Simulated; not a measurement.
# Run report: C3AlN3, single-point calculation

System: C3AlN3 (Al(CN)3).
Method: RKS revPBE-D4/def2-TZVP.

The geometry comes from this level: PBE-D4/def2-SVP.

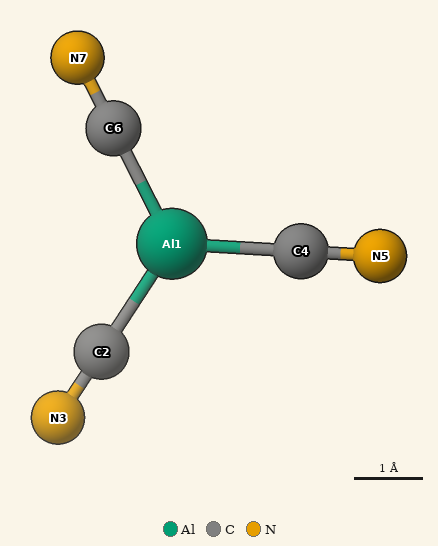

Fig. 1: The structure (ball-and-stick view, seen on its broad side; atoms are numbered from 1 in the order of the input). Sticks mark near contacts.

### Input file
```yaml
crystal:
  periodic: [false, false, false]
  atoms:
    - {symbol: Al, position_ang: [-0.000585, 0.001246, 0.000292]}
    - {symbol: C, position_ang: [1.917494, 0.017963, -0.000122]}
    - {symbol: N, position_ang: [3.092713, 0.021958, 0.002246]}
    - {symbol: C, position_ang: [-0.974755, 1.653519, -0.014367]}
    - {symbol: N, position_ang: [-1.570051, 2.666762, -0.025363]}
    - {symbol: C, position_ang: [-0.943687, -1.668947, 0.015137]}
    - {symbol: N, position_ang: [-1.521139, -2.692501, 0.022177]}
basis:
  gaussian: {orbitals: def2-TZVP, initial_orbitals: start.molden}
hamiltonian: {xc: {name: revPBE}, dispersion: d4}
scf: {omitted_lower_state_checks: [starts]}
output: {orbitals: {seedname: orbitals}}
```

Launch command:
```bash
dft run in.yaml --threads 4 --pin off --events-out ev --progress --plain --max-ram 4787MiB
```

### Output
```
Functional definition: revPBE
  name "revPBE"
  cite "Zhang & Yang, Phys. Rev. Lett. 80, 890 (1998) doi:10.1103/PhysRevLett.80.890"
  cite "Perdew, Burke & Ernzerhof, Phys. Rev. Lett. 77, 3865 (1996) doi:10.1103/PhysRevLett.77.3865"
  parameter kappa = 1.245
  parameter beta = 0.06672455060314922
  exchange = pbe_x(kappa = kappa, mu = beta*pi^2/3)
  correlation = pbe_c(beta = beta)
these checks for a lower state are left out or cut short: starts
1264 factors; their error is unknown
mean field evaluation 1: about -14176.5970 eV, gradient 1.1e1 eV
mean field evaluation 2: about -14176.6880 eV, gradient 1.3e-1 eV
mean field evaluation 4: about -14176.6711 eV, gradient 3.3e-4 eV
mean field -14176.67110086 eV, -520.9830536639 hartree, gradient 1.0e-5 eV, S^2 0.000000; 0 other end points of the search recorded, 0 dependent functions left out
reference -14176.67114984 eV, -520.9830554638 hartree; 26, 26 occupied and 197, 197 virtual orbitals, 1264 factors
Total energy: -14177.11723592 eV, -520.9994488249 hartree
Checks for a lower state left out: starts
```

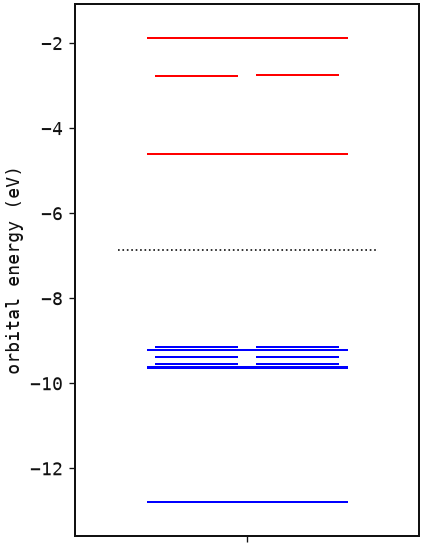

Fig. 2: Orbital energies near the frontier; the dotted line parts filled from empty levels, and levels within 0.02 eV of each other stand side by side. Highest filled −9.15 eV, lowest empty −4.60 eV, 4.55 eV apart.

### Key numbers

- outcome: converged
- total energy: −14177.1172 eV
- mean-field energy: −14176.6711 eV
- dispersion energy: −0.4461 eV
- SCF solution under orbital rotations: stable
- HOMO: −9.15 eV
- LUMO: −4.60 eV
- hardware: 4 threads of Arm Neoverse V1, 23 GiB of memory available, shared host
- wall time: 1.7 s (CPU time 5.9 s)
- peak memory: 0.42 GiB
